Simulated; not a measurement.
# GdBi: the cost of one run

Computed with an electronic-structure code (DFT PBE+U (U_eff = 6 eV on Gd 4f), scalar-relativistic, plane waves, PAW, unless a step's input says otherwise).

**1. The starting structure**

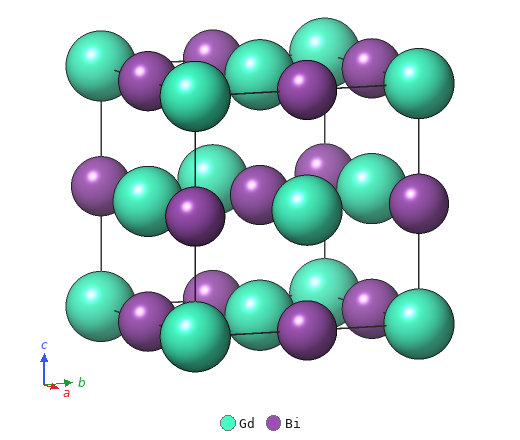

The starting structure, seen slightly off an axis (gadolinium teal, bismuth purple). Atoms on the faces are drawn again on the opposite ones. The cell drawn here is the conventional one.

Coordinates:

```cif
data_structure
_symmetry_space_group_name_H-M 'Fm-3m'
_symmetry_Int_Tables_number 225
_cell_length_a 6.3968
_cell_length_b 6.3968
_cell_length_c 6.3968
_cell_angle_alpha 90.000
_cell_angle_beta 90.000
_cell_angle_gamma 90.000
_cell_volume 261.75
loop_
_atom_site_label
_atom_site_type_symbol
_atom_site_symmetry_multiplicity
_atom_site_Wyckoff_symbol
_atom_site_fract_x
_atom_site_fract_y
_atom_site_fract_z
_atom_site_occupancy
Gd1 Gd 4 a 0.00000 0.00000 0.00000 1
Bi1 Bi 4 b 0.50000 0.00000 0.00000 1
```

This cell comes from an earlier session at PBE+U (U_eff = 6 eV on Gd 4f): 32.719 Å³/atom at 0.04 GPa, on a 8×8×8 mesh.

**2. Coarse mesh, to find the state of the open shells**

input.yaml

```yaml
crystal:
  lattice:
    - [0.0, 3.1984019428, -3.1984019428]
    - [0.0, 3.1984019428, 3.1984019428]
    - [6.3968038856, 0.0, 0.0]
  atoms:
    - { symbol: Gd, position: [0.0, 0.0, 0.0], spin: 7.0 }
    - { symbol: Bi, position: [0.0, 1.0, 0.5] }
    - { symbol: Gd, position: [0.5, 0.5, 0.5], spin: 7.0 }
    - { symbol: Bi, position: [0.5, 1.5, 1.0] }
basis:
  ecutwfc: 420
  ecutrho_ratio: 4
kpoints:
  mp_grid: { grid: [3, 3, 2] }
hamiltonian:
  xc: pbe
  hubbard: { sites: [{ species: Gd, l: f, u_eff: 6.0 }] }
scf:
  occupations: { method: gaussian, width: 0.05 }
output:
  forces: true
  stress: true
  eigenvalues: true
  populations: true
  hubbard: { sites: [{ species: Gd, l: f }] }
magnetization:
  spin_polarized: true
```

Launch:

```console
$ dft run input.yaml --threads 4 --pin off --max-ram 10240MiB --backend cpu --events-out ev --progress --plain --runs-dir out
```

What time and memory should one allow on 4 threads of Intel Xeon at 2.70GHz, shared host?

About 4.5 s, with a peak of 0.56 GiB.
